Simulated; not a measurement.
# Structure of LaS₂

LaS₂ in the orthorhombic space group Pnma, with a = 7.946 Å, b = 15.998 Å and c = 4.026 Å. Cell and atoms were relaxed with PBEsol with D3(BJ) dispersion.

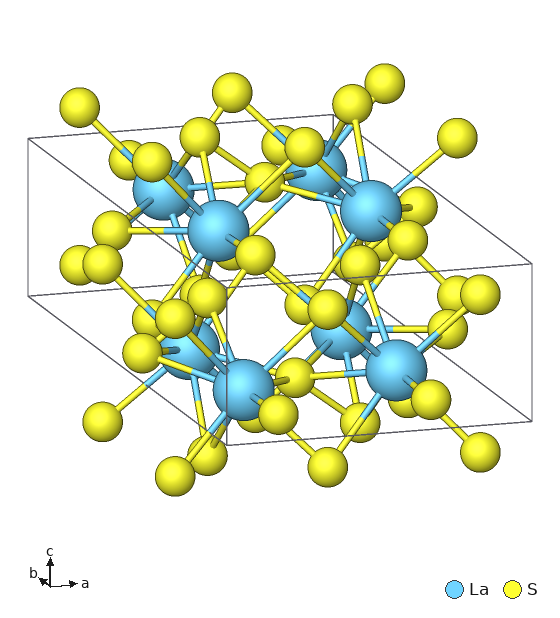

The frame is the conventional cell. Atoms beyond the cell are drawn where they complete the neighbours of those inside.

Each La has nine S neighbours, 2.85–3.11 Å away. The bonds link all atoms into one three-dimensional net.

The conventional cell holds 8 formula units in 511.8 Å³, which makes a density of 5.27 g/cm³.

Cost of the run (cell relaxation, PBEsol+D3(BJ), LaS2, 24 atoms, k-mesh 4×2×8, cutoff 420 eV): 12 min of wall time on 8 threads of Arm Neoverse N1, shared host.
